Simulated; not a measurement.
**Formation energy and levels of the substitutional impurity Ti_Sr in SrO (Fm-3m)**

Charge states of Ti_Sr in SrO (Fm-3m), set against the band edges. Model: a cell of 54 host atoms with 1 Sr taken out and 1 Ti put in.

Calculated with an electronic-structure code; place-levels on r2SCAN runs: charge-transition levels and formation energies with image-charge correction and potential alignment at the atomic sites; PAW set soft_1.

In doubt: warnings of the run leave room for a lower electronic state (in some of the runs), so energies may not be the lowest and differences between runs may mislead.

**1. The starting structure**

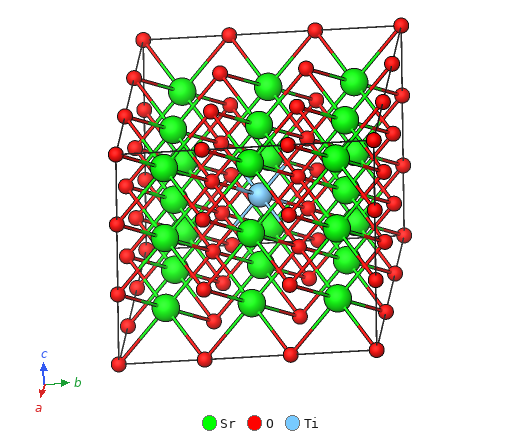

Start, viewed slightly off an axis; strontium green, oxygen red, titanium blue. Bonds to atoms that aren't drawn are left out. Some periodic images of atoms are drawn too.

The cell holds 54 atoms: 26 Sr, 27 O and 1 Ti. Its edges and angles: a = 10.947 Å, b = 10.947 Å, c = 10.947 Å, α = 60.0°, β = 60.0°, γ = 60.0°. It derives from SrO (space group Fm-3m). Nearest the centre at fractional (0.500, 0.500, 0.500): Ti27 at 0.00 Å, O30 at 2.58 Å, O36 at 2.58 Å, O52 at 2.58 Å, O48 at 2.58 Å, O46 at 2.58 Å, O34 at 2.58 Å, Sr11 at 3.65 Å.

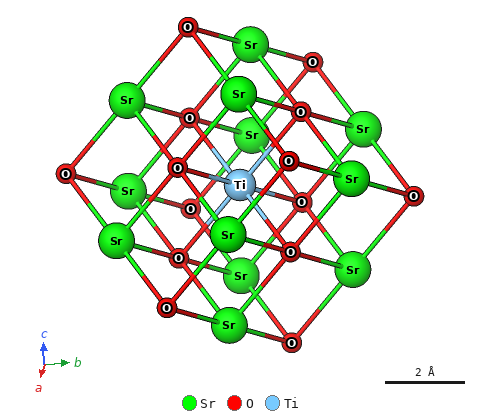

The atoms within 5 Å of the centre.

The host's dielectric constants go in as inputs: 3.86 for the electrons alone, 21.43 with the ions, computed on the host (DFPT, PBEsol, on the r2SCAN cell), and a cell off the functional's own equilibrium shifts the ionic part.

The cell's shortest repeat is 10.9 Å.

**2. What was run first**

A transition level is the Fermi level at which two charge states cost the same, so each charge needs its own total energy, at its own relaxed structure.

Each atom starts 0.05 Å or so off its site in a random direction: a symmetric start keeps its symmetry, and would miss off-centre moves and Jahn–Teller distortions. Forces are taken at one point at (¼, ¼, ¼). The cell holds 1 electron more than the neutral one, with a uniform background that keeps it neutral on the whole. The electron count is odd, so at least one spin is unpaired; this run locks the moment at 1 μB.

The sampling was tested on the host first: at the k-points planned (1x1x1 shifted 0.25 0.25 0.25) its energy lies 0.003 eV an atom from the dense-mesh value, under the bound of 0.02 eV set for this test; that bounds the host's error, not the defect's.

One state's input; the others differ in charge, spin, start and seed, and in occupations where the table says so.

Contents of qm1_M1.relax/input.yaml:

```yaml
crystal:
  lattice:
    - [0.0, 7.74040792, 7.74040792]
    - [7.74040792, 0.0, 7.74040792]
    - [7.74040792, 7.74040792, 0.0]
  atoms:
    - { symbol: Sr, position: [0.16666667, 0.16666667, 0.16666667] }
    - { symbol: O, position: [0.0, 0.0, 0.0] }
[... 6 atom lines left out ...]
    - { symbol: Sr, position: [0.16666667, 0.5, 0.5] }
[... 1 atom line left out ...]
    - { symbol: Sr, position: [0.16666667, 0.5, 0.83333333] }
[... 3 atom lines left out ...]
    - { symbol: Sr, position: [0.16666667, 0.83333333, 0.5] }
[... 2 atom lines left out ...]
    - { symbol: O, position: [0.0, 0.66666667, 0.66666667] }
[... 2 atom lines left out ...]
    - { symbol: Sr, position: [0.5, 0.16666667, 0.5] }
[... 1 atom line left out ...]
    - { symbol: Sr, position: [0.5, 0.16666667, 0.83333333] }
[... 1 atom line left out ...]
    - { symbol: Sr, position: [0.5, 0.5, 0.16666667] }
[... 1 atom line left out ...]
    - { symbol: Ti, position: [0.5, 0.5, 0.5], spin: 1.0 }
[... 1 atom line left out ...]
    - { symbol: Sr, position: [0.5, 0.5, 0.83333333] }
    - { symbol: O, position: [0.33333333, 0.33333333, 0.66666667] }
    - { symbol: Sr, position: [0.5, 0.83333333, 0.16666667] }
[... 1 atom line left out ...]
    - { symbol: Sr, position: [0.5, 0.83333333, 0.5] }
    - { symbol: O, position: [0.33333333, 0.66666667, 0.33333333] }
[... 1 atom line left out ...]
    - { symbol: O, position: [0.33333333, 0.66666667, 0.66666667] }
[... 2 atom lines left out ...]
    - { symbol: Sr, position: [0.83333333, 0.16666667, 0.5] }
[... 3 atom lines left out ...]
    - { symbol: Sr, position: [0.83333333, 0.5, 0.16666667] }
[... 1 atom line left out ...]
    - { symbol: Sr, position: [0.83333333, 0.5, 0.5] }
    - { symbol: O, position: [0.66666667, 0.33333333, 0.33333333] }
[... 1 atom line left out ...]
    - { symbol: O, position: [0.66666667, 0.33333333, 0.66666667] }
[... 3 atom lines left out ...]
    - { symbol: O, position: [0.66666667, 0.66666667, 0.33333333] }
[... 1 atom line left out ...]
    - { symbol: O, position: [0.66666667, 0.66666667, 0.66666667] }
  host:
    repeats: [3, 3, 3]
    atoms:
      - { symbol: Sr, position: [0.5, 0.5, 0.5] }
      - { symbol: O, position: [0.0, 0.0, 0.0] }
total_charge: -1
basis:
  ecutwfc: 500
  xc_grid: 2
hamiltonian:
  xc: r2scan
  pseudopotentials: { kind: paw, paw: { folder: soft_1 } }
kpoints:
  mp_grid: { grid: [1, 1, 1], shift: [0.25, 0.25, 0.25] }
magnetization:
  spin_polarized: true
  initial_magnetization: 1
  spin_locking: { lock_magnetization: hard }
scf:
  occupations: { method: fixed }
  max_iter: 100
output:
  forces: true
  charged_corrections:
    epsilon: 3.86
    static_epsilon: 21.43
    defect_position: [0.5, 0.5, 0.5]
relax:
  f_tol: 0.02
  max_steps: 80
  random_displacement: { amplitude: 0.05, seed: 806 }
checkpoint:
  write: "../qm1_M1.relax.run"
  compress: false
  write_wavefunctions: true
  write_every: 100000
```

The run is started by

```console
$ dft run input.yaml --threads 4 --pin off --max-ram 15073MiB --backend cpu --events-out ev --progress --plain --runs-dir out
```

Defect states can disperse in a cell of this size, so the energy is taken again at a 2×2×2 shifted mesh, on the relaxed structure.

The run of this state that the levels use, under r2SCAN:

Contents of qm1_M1.point/input.yaml:

```yaml
crystal:
  checkpoint: "../qm1_M1.relax.run"
  host: checkpoint
total_charge: -1
basis:
  ecutwfc: 500
  xc_grid: 2
hamiltonian:
  xc: r2scan
  pseudopotentials: { kind: paw, paw: { folder: soft_1 } }
kpoints:
  mp_grid: { grid: [2, 2, 2], shift: [0.5, 0.5, 0.5] }
magnetization:
  spin_polarized: true
  initial_magnetization: 1
  spin_locking: { lock_magnetization: hard }
scf:
  occupations: { method: fermi_dirac, width: 0.01 }
  max_iter: 100
output:
  forces: true
  eigenvalues: true
  charged_corrections:
    epsilon: 3.86
    static_epsilon: 21.43
    defect_position: [0.5, 0.5, 0.5]
  eigenstates: { localisation: true }
  populations: true
  efg: {}
checkpoint:
  read: "../qm1_M1.relax.run"
  write: "../qm1_M1.point.run"
  compress: false
  write_wavefunctions: false
  write_every: 100000
```

Relaxations under r2SCAN at one point at (¼, ¼, ¼); times on 4 threads of Intel Xeon Platinum 8223CL at 3.00GHz (Skylake/Cascade Lake), shared host:

```csv
charge,moment (μB),occupations,outcome,steps,largest displacement against the far atoms (Å),time
−1,1,fixed,converged,6,0.12,6 min
−1,3,fixed,converged,5,0.06,3 min
0,0,fixed,not converged,-,-,95 s
0,0,fermi-dirac,converged,12,0.57,5.2 min
0,2,fixed,converged,8,0.26,5.1 min
+1,1,fixed,converged,15,0.61,7.2 min
+2,0,fixed,converged,11,0.57,2.9 min
```

Single points under r2SCAN at a 2×2×2 shifted mesh; times on 4 threads of Intel Xeon Platinum 8223CL at 3.00GHz (Skylake/Cascade Lake), shared host:

```csv
charge,moment (μB),occupations,outcome,time
−1,1,fermi-dirac,converged,15 min
−1,3,fermi-dirac,converged,3 min
0,0,fermi-dirac,converged,1.7 min
0,2,fermi-dirac,converged,4.1 min
+1,1,fermi-dirac,converged,3.2 min
+2,0,fermi-dirac,converged,83 s
```

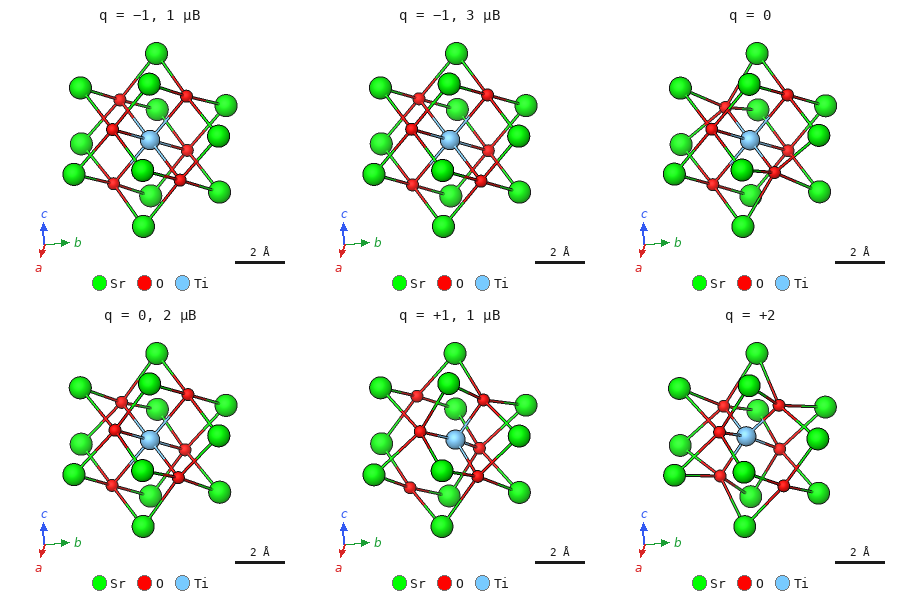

The structures near the centre after relaxation with r2SCAN, by charge.

Distances (Å) from Ti27 to the nearest atoms after relaxation with r2SCAN:

```csv
charge,moment (μB),1.,2.,3.,4.,5.,6.
−1,1,O 2.46,O 2.46,O 2.46,O 2.46,O 2.46,O 2.46
−1,3,O 2.53,O 2.53,O 2.53,O 2.53,O 2.53,O 2.53
0,0,O 2.01,O 2.01,O 2.51,O 2.52,O 2.55,O 2.55
0,2,O 2.32,O 2.32,O 2.32,O 2.32,O 2.56,O 2.56
+1,1,O 2.00,O 2.00,O 2.08,O 2.08,O 2.92,O 2.93
+2,0,O 1.86,O 2.03,O 2.03,O 2.03,O 2.03,O 3.08
```

**3. place-levels, r2SCAN**

A charged cell interacts with its images and the background, and its potential has another zero than the host's. place-levels removes the first by a point-charge model, screened by the static dielectric constant since the ions have relaxed around the charge, and the second by comparing potentials at atoms far from the defect.

The host is a run of the defect-free crystal in the same cutoffs, grids and k-points, so that basis and sampling errors cancel in part in the differences. Its band edges come from a run of the primitive cell that searches the zone for them. Chemical potentials are energies per atom of Sr (fcc) and Ti (hcp), run with the same functional and cutoff.

Contents of levels.point.yaml:

```yaml
host:
  run: host.point.run
  levels_from: { run: edges.point.run }
states: [qm1_M1.point.run, qm1_M3.point.run, q0.point.run, q0_M2.point.run, qp1_M1.point.run, qp2.point.run]
geometry_from:
  qm1_M1.point.run: qm1_M1.relax.run
  qm1_M3.point.run: qm1_M3.relax.run
  q0.point.run: q0.relax_smeared.run
  q0_M2.point.run: q0_M2.relax.run
  qp1_M1.point.run: qp1_M1.relax.run
  qp2.point.run: qp2.relax.run
chemical_potentials:
  Sr:
    energy: -3555.131429
    dataset: "<sha256 of the dataset>"
  Ti:
    energy: -2504.373567
    dataset: <sha256 of the dataset>
epsilon: 3.86
static_epsilon: 21.43
vertical:
  - { from: qm1_M1.point.run, to: qm1_M1.point_neutral.run }
  - { from: qm1_M3.point.run, to: qm1_M3.point_neutral.run }
  - { from: qp1_M1.point.run, to: qp1_M1.point_neutral.run }
  - { from: qp2.point.run, to: qp2.point_neutral.run }
```

The run is started by

```console
$ dft place-levels levels.point.yaml -- --threads 4 --pin off --max-ram 15073MiB
```

Numbers of over 12 decimals in the logs are rounded to 6 here.

What it wrote:

```text
[... repeated set-up lines and file paths are left out, and long positions are rounded to six places ...]
(+2/+1) 2.843 eV above the valence edge, 0.956 eV under the conduction edge
(+1/0) 3.502 eV above the valence edge, 0.297 eV under the conduction edge
(0/-1) 3.867 eV above the valence edge, in the conduction band
formation energy of charge +2: -3.982 eV with the Fermi level at the valence edge
formation energy of charge +1: -1.139 eV with the Fermi level at the valence edge
formation energy of charge 0: +2.362 eV with the Fermi level at the valence edge
formation energy of charge -1: +6.230 eV with the Fermi level at the valence edge
vertical -1 to 0: no energy, since no alignment is typed
  the change from vertical[0].from (qm1_M1.point.run) to vertical[0].to (qm1_M1.point_neutral.run): by its potential at epsilon 3.86 it stands at 0.500 0.500 0.499, with an rms radius of about 4.1 Å (2.4 2.4 2.4 Å across the planes of the cell's vectors); [...]
vertical -1 to 0: no energy, since no alignment is typed
  the change from vertical[1].from (qm1_M3.point.run) to vertical[1].to (qm1_M3.point_neutral.run): by its potential at epsilon 3.86 it stands at 0.500 0.499 0.500, with an rms radius of about 2.5 Å (1.4 1.4 1.4 Å across the planes of the cell's vectors); [...]
vertical +1 to 0: no energy, since no alignment is typed
  the change from vertical[2].from (qp1_M1.point.run) to vertical[2].to (qp1_M1.point_neutral.run): by its potential at epsilon 3.86 it stands at 0.503 0.695 0.504, with an rms radius of about 5.9 Å (3.5 3.1 3.5 Å across the planes of the cell's vectors); [...]
vertical +2 to 0: no energy, since no alignment is typed
  the change from vertical[3].from (qp2.point.run) to vertical[3].to (qp2.point_neutral.run): by its potential at epsilon 3.86 it stands at 0.397 0.397 0.602, with an rms radius of about 5.4 Å (3.1 3.1 3.1 Å across the planes of the cell's vectors); [...]
  edges by r2scan of host.levels_from (edges.point.run), its mesh sampled to repeats of 32.84 Å (the valence edge +0.086 eV and the conduction edge -0.223 eV from those of the host's own run), gap 3.799 eV; the host is sampled to repeats of 21.89 Å
  the defect's cells are sampled to repeats of 21.89 Å, like sampling
  charge +2: -110399.2030 eV with its correction of +0.291 eV, at epsilon 21.43, aligned at sites: -0.0533 eV, mean over 21 atomic sites at or beyond 5.47 Å from the defect at [0.5000, 0.5000, 0.5000], with +0.000000 for the charge's moments and without [...]
  charge +1: -110388.8443 eV with its correction of +0.030 eV, at epsilon 21.43, aligned at sites: -0.0690 eV, mean over 21 atomic sites at or beyond 5.47 Å from the defect at [0.5000, 0.5000, 0.5000], with +0.000000 for the charge's moments and without [...]
  charge 0: +0.000 eV for its dipole among its images, +0.000 omitted
  charge -1: -110366.4435 eV with its correction of +0.187 eV, at epsilon 21.43, aligned at sites: -0.0878 eV, mean over 21 atomic sites at or beyond 5.47 Å from the defect at [0.5000, 0.5000, 0.5000], with +0.000000 for the charge's moments and without [...]
  charge 0: states[2] (q0.point.run) stands 0.697 eV higher, with a moment of 0.00 μB against 2.00
  charge -1: states[0] (qm1_M1.point.run) stands 0.314 eV higher, with a moment of 1.00 μB against 3.00
  of states[5] (qp2.point.run): it parts from the run at its places by a charge that spreads by about 3.1 Å along one vector (1.5 Å or more is wide), by its potential at epsilon 3.86, taken for that of held ions (one typed too small widens it), where the cell [...]
  of states[4] (qp1_M1.point.run): it parts from the run at its places by a charge that spreads by about 3.5 Å along one vector (1.5 Å or more is wide), by its potential at epsilon 3.86, taken for that of held ions (one typed too small widens it), where the [...]
  of states[3] (q0_M2.point.run): its alignment with the host at atomic sites is doubtful: the cell is too small to show whether the defect's potential has decayed: take a larger one; stability_check_not_made
  of states[1] (qm1_M3.point.run): its alignment with the host at atomic sites is doubtful: the cell is too small to show whether the defect's potential has decayed: take a larger one; stability_check_not_made
  of states[2] (q0.point.run): its alignment with the host at atomic sites is doubtful: the cell is too small to show whether the defect's potential has decayed: take a larger one; of the run under geometry_from: earlier_solves_read_negative
  of states[0] (qm1_M1.point.run): it parts from the run at its places by a charge that spreads by about 2.4 Å along one vector (1.5 Å or more is wide), by its potential at epsilon 3.86, taken for that of held ions (one typed too small widens it), where the [...]
  of vertical[0].from (qm1_M1.point.run): its moments are held at its close (magnetization.spin_locking), by a field of 0.063 eV a Bohr magneton, and its energy and levels are of the state that this holds: a run that lets them go can end lower; [...]
  vertical[0].to (qm1_M1.point_neutral.run): levels filled in part (TS 0.013 eV): its energy is of no whole electron's
  of vertical[1].from (qm1_M3.point.run): stability_check_not_made
  vertical[1].to (qm1_M3.point_neutral.run): levels filled in part (TS 0.016 eV): its energy is of no whole electron's
  of vertical[2].from (qp1_M1.point.run): stability_check_not_made; [...]
  vertical[2].to (qp1_M1.point_neutral.run): levels filled in part (TS 0.011 eV): its energy is of no whole electron's
  of vertical[3].from (qp2.point.run): it parts from the run at its places by a charge that spreads by about 3.1 Å along one vector (1.5 Å or more is wide), by its potential at epsilon 3.86, taken for that of held ions (one typed too small widens it), where [...]
  vertical[3].to (qp2.point_neutral.run): levels filled in part (TS 0.007 eV): its energy is of no whole electron's
```

Elapsed: 0.98 s, on 4 threads of Intel Xeon Platinum 8223CL at 3.00GHz (Skylake/Cascade Lake), shared host.

Levels between the charges placed, in eV above the valence top:

```csv
,gap (eV),(+2/+1),(+1/0),(0/−1)
r2SCAN,3.80,2.84,3.50,3.87
```

Corrections by state:

```csv
charge,moment (μB),image terms and alignment (eV),band filling (eV),ε used,"over the lowest of its charge, as the program ranks them, band filling apart (eV)"
+2,0.0,0.291,-,21.43,0.000
+1,1.0,0.030,-,21.43,0.000
0,2.0,0.000,-,-,0.000
−1,3.0,0.187,-,21.43,0.000
0,0.0,0.000,-,-,0.697
−1,1.0,0.154,-,21.43,0.314
```

The charged structures listed were also run neutral, and place-levels reads from each pair, by the potential or the spins, how wide the charge is by which they differ; that can be the carrier of either run.

```csv
charge,rms radius (Å),spread where it is widest against the cell (Å),wide from (Å),reading
+2,5.4,3.13,1.55,wide
+1,5.9,3.52,1.55,wide
−1,2.5,1.44,1.55,narrow
```

The neutral runs of these pairs need not share the spin of the lowest neutral state, and very wide values only mean spread over the cell.

From the program's caveats on the states, each cut to its opening words:

- charge +2: it parts from the run at its places by a charge that spreads by about 3.1 Å along one vector (1.5 Å or more is wide), by its potential at epsilon 3.86, taken [...]
- charge +2, +1 (1 μB), 0 (2 μB), −1 (3 μB), 0, −1 (1 μB): its alignment with the host at atomic sites is doubtful: the cell is too small to show whether the defect's potential has decayed: take a larger one
- charge +1 (1 μB): it parts from the run at its places by a charge that spreads by about 3.5 Å along one vector (1.5 Å or more is wide), by its potential at epsilon 3.86, taken [...]
- charge +1 (1 μB), 0 (2 μB), −1 (3 μB), −1 (1 μB): flagged: stability check not made
- charge −1 (1 μB): it parts from the run at its places by a charge that spreads by about 2.4 Å along one vector (1.5 Å or more is wide), by its potential at epsilon 3.86, taken [...]
- charge −1 (1 μB): the host's ions (past the first shell or, of a walk that freed a part, those that it held) aren't shown at rest: they stand up to 0.061 Å off their sites, 1.10 [...]
- charge −1 (1 μB): its moments are held at its close (magnetization.spin_locking), by a field of 0.063 eV a Bohr magneton, and its energy and levels are of the state that this [...]

The host's formation energy from the elements is -2.976 eV per atom; it sets how far the chemical potentials can move.

Limit set by the element alone; other compounds of these elements are not counted. Chemical potentials from the elements' reference states: O 0.00 eV, Sr -5.95 eV, Ti 0.00 eV. Formation energy by charge state (O-rich; gap 3.80 eV):

```csv
charge,at valence top (eV),at conduction bottom (eV),correction included (eV)
+2,-9.93,-2.34,0.29
+1,-7.09,-3.29,0.03
0,-3.59,-3.59,0.00
−1,0.28,-3.52,0.19
```

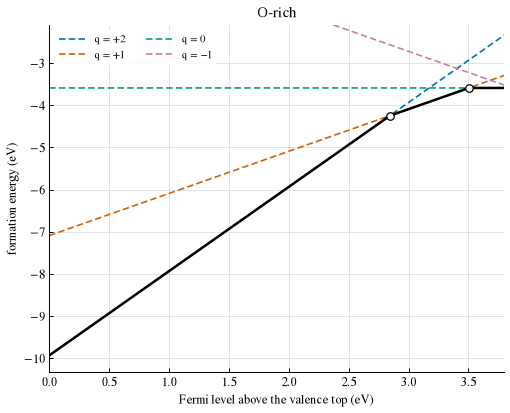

Formation energy against Fermi level; the thick line follows the lowest charge state and circles mark the transition levels.

Limit set by the element alone; other compounds of these elements are not counted. Chemical potentials from the elements' reference states: Sr 0.00 eV, O -5.95 eV, Ti 0.00 eV. Formation energies (Sr-rich), with the Fermi level at the valence top and at the conduction bottom (gap 3.80 eV):

```csv
charge,at valence top (eV),at conduction bottom (eV),correction included (eV)
+2,-3.98,3.62,0.29
+1,-1.14,2.66,0.03
0,2.36,2.36,0.00
−1,6.23,2.43,0.19
```

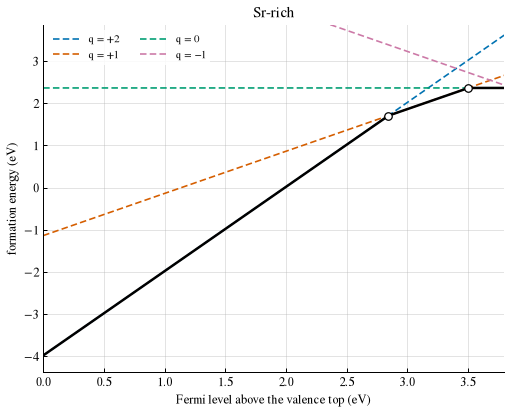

Formation energy against Fermi level; the thick line follows the lowest charge state and circles mark the transition levels.

The charge transition levels (eV, zero at the valence-band top of the host):

```csv
,conduction bottom,valence top
Ti_Sr,3.80,0.00
```

```csv
,level,energy (eV)
Ti_Sr,(+2/+1),2.84
Ti_Sr,(+1/0),3.50
Ti_Sr,(0/−1),3.87
```

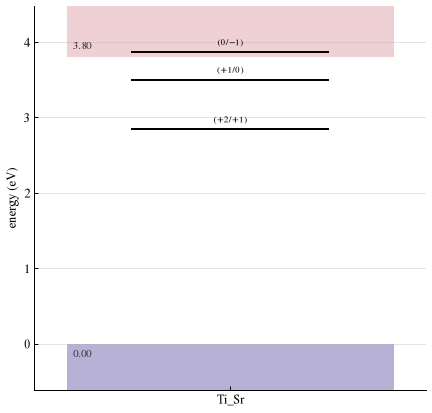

Charge transition levels. Shaded: valence and conduction bands.

**4. What came out**

| Item | Value |
| --- | --- |
| gap of the host | 3.80 eV (r2SCAN) |
| level (plus 2/plus 1) | 2.84 eV above the valence top |
| level (plus 1/0) | 3.50 eV above the valence top |
| level (0/minus 1) | 3.87 eV above the valence top, past the conduction bottom |
| lowest of the charges placed, just above the valence top (0.02 eV) | +2 |
| lowest of the charges placed, just below the conduction bottom (0.02 eV) | 0 |
| lowest formation energy at mid-gap of the charges run, O-rich | -6.13 eV |
| lowest formation energy at mid-gap of the charges run, Sr-rich | -0.18 eV |

**Reading.** Of the charges placed (−1, 0, +1 and +2), the lowest changes at 2.84 eV (+2/+1) and 3.50 eV (+1/0) above the valence top, in a gap of 3.80 eV. (0/−1) lies 0.07 eV from a band edge, less than the doubt on such levels. Charges above +2 were not placed, so these runs say nothing of levels that involve them. States placed: +2 at 0 μB; +1 at 1 μB; 0 at 2 μB and 0 μB; −1 at 3 μB and 1 μB. Other spin states or structures, where not listed, weren't placed. Ti is taken at its element; compounds, which aren't counted here, bound the chemical potentials and would shift these formation energies. The lowest formation energy (O-rich) is negative across the gap, so the defect would form by itself: these chemical potentials lie beyond what competing compounds allow, or the host is unstable against it. The program doubts the alignment of potentials for at least one state, a sign that the cell is small. Keep in mind: r2SCAN makes the gap too small and tends to spread out bound carriers; where a gas molecule sets a chemical potential or the host's formation energy, its binding is uncorrected; force components of up to 0.18 eV/Å remain in a run at the final settings.

[Logs are printed without paths, hosts, clocks, repeated set-up lines and the standing remarks that a program may print on its own settings, such as how far it seeks lower states.]

[Hosts, paths, dates, database ids (printed as entryN), source tags and the programs' standing remarks are cut or masked in the printed files.]

[Where a table of states has a column of steps, it counts the stored structures, which are thinned; the runs took as many ionic steps or more.]

[A defect's name tells the site on which it was built; relaxed atoms can leave that site.]

[For some hosts the program warned that the k-mesh of the response run may be too coarse for force constants and the static dielectric constant; such warnings are not shown here.]
